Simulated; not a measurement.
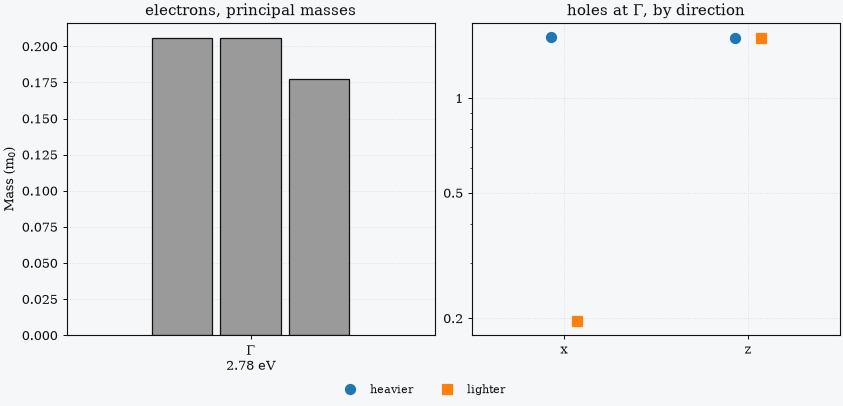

Effective masses at the band extrema of wurtzite ZnS, space group P6_3mc, 4 atoms in the cell, in a cell relaxed beforehand (a = 3.806 Å, c = 6.247 Å (hexagonal axes)), in units of the free-electron mass, from finite differences of the levels. Left, the three principal masses of each conduction valley, with its energy above the valence top; right, the masses of the bands that meet at the valence top.

Computed with an electronic-structure code: r2SCAN, built-in PAW set, no spin polarisation, no spin-orbit coupling, 6×6×4 k mesh, 500 eV cutoff, fixed occupations.

**What are the masses of the lowest valley?**

It lies at Γ, 2.78 eV above the valence top, with one mass of 0.178 and two of 0.206. Its 1 equivalent valley gives a density-of-states mass N^(2/3) (m1 m2 m3)^(1/3) = 0.196.

**How do the hole masses depend on direction?**

Along x (in the plane) 1.56 and 0.196; along z (along c) 1.55 and 1.55.

Not shown: a further valence band at Γ, 0.086 eV under the top.

The PAW data sets were made with another functional. LDA, GGA and most meta-GGA functionals understate gaps. The usual form of ZnS is zincblende, though both occur. Without spin-orbit coupling the bands that meet at the top aren't the heavy and light holes of experiment. An understated gap makes light masses too light.

Run time: a run of the calculation behind this (4 atoms in its input) took 10 s (wall time) on one thread of Intel Xeon Platinum 8488C (Sapphire Rapids), with a peak memory of 0.48 GiB. Command: `dft run input.yaml --threads 1 --pin off --max-ram 3072MiB --backend cpu --events-out ev --progress --plain --runs-dir out`. The host was shared, so the time is rough. The program was a development build.
